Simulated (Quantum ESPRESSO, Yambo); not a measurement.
# Mg2Si (Fm-3m): G0W0 with Yambo, start to end, part 3 of 3

Wanted: ground state, empty states, screening and self-energy for Mg2Si (Fm-3m).

Quantum ESPRESSO 7.5 and Yambo 5.3.0; PBE and many-body steps on it, plane waves. Known limits of the many-body steps: not at the basis limit; coarse k mesh.

So far. Step 3 (Bands along the symmetry lines): The gap is 0.203 eV, as in the run before at this level. Step 4 (Empty states on the mesh, 4×4×4 mesh, 106 bands): On this mesh the gap is 0.203 eV.

## Step 6: Screening and self-energy, 4×4×4 mesh, 106 bands, screening to 122.5 eV

Now the one-shot GW correction: screening in the RPA, then the self-energy of the levels asked for.

This step: G0W0 on PBE, plane waves, norm-conserving pseudopotentials.

gw1.in

```
HF_and_locXC
gw0
dyson
ppa
em1d
rim_cut
RandQpts= 1000000
RandGvec= 1 RL
EXXRLvcs= 76 Ry
VXCRLvcs= 304 Ry
Chimod= "HARTREE"
% BndsRnXp
 1 | 106 |
%
NGsBlkXp= 9 Ry
% LongDrXp
 1 | 1 | 1 |
%
% GbndRnge
 1 | 106 |
%
DysSolver= "n"
ExtendOut
PPAPntXp= 27.21138 eV
% QPkrange
 1 | 1 | 11 | 14 |
 7 | 7 | 11 | 14 |
%
```

Started as:

```console
$ OMP_NUM_THREADS=1 mpirun -n 8 yambo -F gw1.in -J gw1 -C gw1 > gw1.log
```

Output:

```text
 Yambo, version 5.3.0

 [02] CORE Variables Setup
 =========================

  [... cell, symmetries and grids as in the set-up ...]

  [02.05] Energies & Occupations
  ==============================

  [X] === General ===
  [X] Electronic Temperature                        :  0.000000  0.000000 [eV K]
  [X] Bosonic    Temperature                        :  0.000000  0.000000 [eV K]
  [X] Finite Temperature mode                       : no
  [X] El. density                                   :  0.37493E+24 [cm-3]
  [X] Fermi Level                                   :  5.863858 [eV]

  [X] === Gaps and Widths ===
  [X] Conduction Band Min                           :  0.202745 [eV]
  [X] Valence Band Max                              :  0.000000 [eV]
  [X] Filled Bands                                  :  12
  [X] Empty Bands                                   :   13  106
  [X] Direct Gap                                    :  1.861212 [eV]
  [X] Direct Gap localized at k                     :  1
  [X] Indirect Gap                                  :  0.202745 [eV]
  [X] Indirect Gap between kpts                     :   1   7
  [X] Last valence band width                       :  2.659366 [eV]
  [X] 1st conduction band width                     :  2.470837 [eV]

 [03] Transferred momenta grid and indexing
 ==========================================

 IBZ Q-points                                      :   8
 BZ  Q-points                                      :   64

 K/Q-points units:
 rlu = crystal or reduced units; cc = cartesian coordinates; iku = interal k-units

 Q [1]          [rlu]:  0.000000  0.000000  0.000000
 Q [2]          [rlu]: -0.54531E-17 -0.54531E-17  0.25000
 Q [3]          [rlu]:  0.10906E-16  0.10906E-16 -0.50000
 Q [4]          [rlu]:  0.74882E-17  0.25000      0.25000
 Q [5]          [rlu]:  0.17297E-16  0.25000      0.50000
 Q [6]          [rlu]:  0.10906E-16  0.25000     -0.25000
 Q [7]          [rlu]: -0.14976E-16 -0.50000     -0.50000
 Q [8]          [rlu]:  0.250000 -0.500000 -0.250000

 [04] Coloumb potential Random Integration (RIM)
 ===============================================

  [04.01] RIM initialization
  ==========================

  * Diagonal components only detected *

  8 x (sBL volume)        :  0.071778 [a.u.]
  sBZ random points       :  1000000
  Points outside the sBZ  :   7968281
  RL volume               :  0.574225 [a.u.]
  Integrated volume       :  0.576510 [a.u.]

  [04.02] RIM integrals
  =====================

  Gamma point sphere radius             :  0.075384 [a.u.]
  Points outside the sphere             :   800476
  [Int_sBZ(q=0) 1/q^2]*(Vol_sBZ)^(-1/3) =:  7.776341
                                 should be <:  7.795600

  Summary of Coulomb integrals for non-metallic bands |Q|[au] RIM/Bare

  Q [1] 0.100000E-4 0.997530 * Q [2] 0.226729 1.068569
  Q [4] 0.261805 1.067204 * Q [6] 0.370248 1.029847
  Q [5] 0.434154 1.022730 * Q [3] 0.453459 1.020753
  Q [7] 0.523609 1.017560 * Q [8] 0.585413 1.014308

 [05] Dipoles
 ============

  [05.01] Setup: observables and procedures
  =========================================

 [06] Dynamic Dielectric Matrix (PPA)
 ====================================

 [SLK-Inversion]  Pools        :  2
 [SLK-Inversion]  BLACS grid   :  2  2

 [WR./gw1//ndb.pp]---------------------------------------------------------------
  Brillouin Zone Q/K grids (IBZ/BZ)                :    8   64    8   64
  RL vectors                                       :   5817 [WF]
  Coulomb cutoff potential                         : none
  Electronic Temperature                           :  0.000000 [K]
  Bosonic    Temperature                           :  0.000000 [K]
  PPA    diel. fun.  energies                      : Perdew, Burke & Ernzerhof(X)+Perdew, Burke & Ernzerhof(C)
  wavefunctions                                    : Perdew, Burke & Ernzerhof(X)+Perdew, Burke & Ernzerhof(C)
  Global Gauge                                     : length
  X matrix size                                    :  229
  X band range                                     :    1  106
  X e/h energy range                               : -1.000000 -1.000000 [eV]
  X Time ordering                                  : R
  X Hxc Kernel                                     : HARTREE
  X Drude frequency                                :  0.000000  0.000000
  X poles                                          :  100.0000 [o/o]
  RL vectors in the sum                            :   5817
  [r,Vnl] included                                 : yes
  Field direction                                  :  0.577350E-5  0.577350E-5  0.577350E-5
  BZ energy Double Grid                            : no
  BZ energy DbGd points                            : 0
  BZ Q point size factor                           : -1.000000
  X Optical Averaged directions                    : none

 [07] Local Exchange-Correlation + Non-Local Fock
 ================================================

 [VXC] Plane waves :   38781
 [EXS] Plane waves :   4957

 QP @ state[ 1 ] K range:  1  1
 QP @ state[ 1 ] b range:  11  14
 QP @ state[ 2 ] K range:   7   7
 QP @ state[ 2 ] b range:  11  14

 [xc] Functional : Perdew, Burke & Ernzerhof(X)+Perdew, Burke & Ernzerhof(C)
 [xc] LIBXC used to calculate xc functional
  PP Number of Atomic Species                      :  2
  NLCC RL compoments                               :   38781
  PP Number of Atomic Species                      :  2
  NLCC RL compoments                               :   38781

 [xc] E_xc :  -17.07147 [Ha]
      E_xc :  -34.14294 [Ry]

  Local XC kind (lXC) : Perdew, Burke & Ernzerhof(X)+Perdew, Burke & Ernzerhof(C)
  Non-Local XC kind (nlXC) : Hartree-Fock

  Corrections @ K [1] :  [eV]
 <11|nlXC|11> = -11.28499  0.63044E-18 <11|lXC|11> = -10.07632 -0.47204E-16
 <12|nlXC|12> = -11.28471  0.35041E-17 <12|lXC|12> = -10.07632 -0.18882E-15
 <13|nlXC|13> = -5.185837  0.70840E-19 <13|lXC|13> = -9.238958 -0.94404E-16
 <14|nlXC|14> = -5.462732 -0.35710E-17 <14|lXC|14> = -9.525663  0.47204E-16

  Corrections @ K [7] :  [eV]
 <11|nlXC|11> = -11.85468  0.46686E-17 <11|lXC|11> = -9.783833  0.59009E-16
 <12|nlXC|12> = -11.85469  0.47120E-17 <12|lXC|12> = -9.783830  0.70806E-16
 <13|nlXC|13> = -4.453222  0.24531E-18 <13|lXC|13> = -7.735275 -0.32453E-16
 <14|nlXC|14> = -5.995902 -0.66200E-18 <14|lXC|14> = -9.451216  0.59006E-16

 [08] Dyson equation: Newton solver
 ==================================

  [08.01] G0W0 (W PPA)
  ====================

  [  GW  ] Bands range     :    1  106
  [GW/PPA] G damping       :  0.100000 [eV]

  QP @ state[ 1 ] K range:  1  1
  QP @ state[ 1 ] b range:  11  14
  QP @ state[ 2 ] K range:   7   7
  QP @ state[ 2 ] b range:  11  14

   Sc/G bands                                       :    1  106
   Sc/G damping                                     :  0.100000 ev
   Sc bands terminator                              : no
   Sx RL components                                 :   4957

   QP @ state[ 1 ] K range                          :  1  1
   QP @ state[ 1 ] b range                          :  11  14
   QP @ state[ 2 ] K range                          :   7   7
   QP @ state[ 2 ] b range                          :  11  14
   GF energies kind                                 : Perdew, Burke & Ernzerhof(X)+Perdew, Burke & Ernzerhof(C)
   GF WF`s kind                                     : Perdew, Burke & Ernzerhof(X)+Perdew, Burke & Ernzerhof(C)
   Xs energies kind                                 : Perdew, Burke & Ernzerhof(X)+Perdew, Burke & Ernzerhof(C)
   Xs WF`s kind                                     : Perdew, Burke & Ernzerhof(X)+Perdew, Burke & Ernzerhof(C)

 [11] Game Over & Game summary
```

This step gave:

```
G0W0 gap on the points computed              : 0.6076 eV
starting gap on the mesh                     : 0.2027 eV
k of the valence top                         : 0, 0, 0
k of the conduction bottom                   : 0, -0.5, -0.5
least direct G0W0 gap on the computed points : 2.354 eV
Z at the valence top                         : 0.7594
Z at the conduction bottom                   : 0.7813
```

The gap on the mesh goes from 0.20 eV to 0.61 eV, a correction of +0.40 eV.

Limits: finite bands, cutoff and mesh; coarse k mesh. v1 is the top filled band, c1 the lowest empty one. Levels before and after the correction, in eV, zero at the valence-band top of each column:

```csv
,conduction bottom,valence top
Kohn-Sham,0.20,0.00
G0W0,0.61,0.00
```

```csv
,level,energy (eV)
Kohn-Sham,Γ v2-v1,0.000
Kohn-Sham,Γ c1,1.861
Kohn-Sham,Γ c2,2.564
Kohn-Sham,(0 -0.5 -0.5) v2-v1,-1.947
Kohn-Sham,(0 -0.5 -0.5) c1,0.203
Kohn-Sham,(0 -0.5 -0.5) c2,0.407
G0W0,Γ v2-v1,0.000
G0W0,Γ c1,2.354
G0W0,Γ c2,3.247
G0W0,(0 -0.5 -0.5) v2-v1,-1.969
G0W0,(0 -0.5 -0.5) c1,0.608
G0W0,(0 -0.5 -0.5) c2,0.993
```

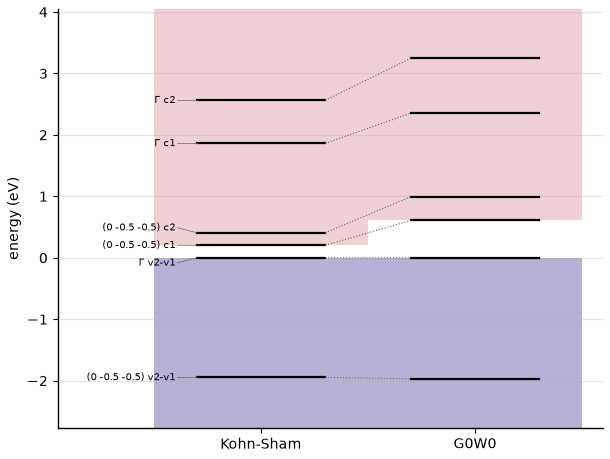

Levels before and after the correction. Shaded: valence and conduction bands.

## Step 7: Where the time went

Times are wall times on the hardware named with each run, good to a factor of about two.

```csv
step,time,memory (GiB)
ground state,3.4 s,0.53
bands along the symmetry lines,3 s,0.47
empty states on the mesh,4 s,0.54
```

## Step 8: What came out

```json
{
 "PBE gap": "0.20 eV, indirect",
 "G0W0 gap on the mesh": "0.61 eV",
 "GW settings": "4×4×4 mesh, 106 bands, screening to 122.5 eV, Godby-Needs plasmon pole",
 "known limits": "not at the basis limit; coarse k mesh"
}
```

What this shows: G0W0 moves the gap on the mesh from 0.20 eV to 0.61 eV (+0.40 eV), with Z of 0.76 and 0.78 at the edges. Only 2 of the mesh's irreducible points were corrected, so a valley elsewhere could overtake. The dearest step here is «screening and self-energy». Bands and cutoff are finite, so the gap is not at the basis limit. The miss can reach some tenths of an eV and take either sign; the mesh is an error of its own. In the G0W0 run levels were corrected at 2 k points alone, so a gap called «on the mesh» is the least over those, and an edge elsewhere would be missed. The 4×4×4 mesh is coarse for this cell, which bears on the long-range parts of exchange and screening.

[Paths, hosts, dates, memory and timing lines, banners, echoed tables and standing remarks are left out of the program output.]

[Logs are printed without paths, hosts, clocks, repeated set-up lines and the standing remarks that a program may print on its own settings, such as how far it seeks lower states.]

[Runs of the session that timed out or met a known fault of the program may be left out.]

[Hosts, paths, dates, database ids (printed as entryN), source tags and the programs' standing remarks are cut or masked in the printed files.]
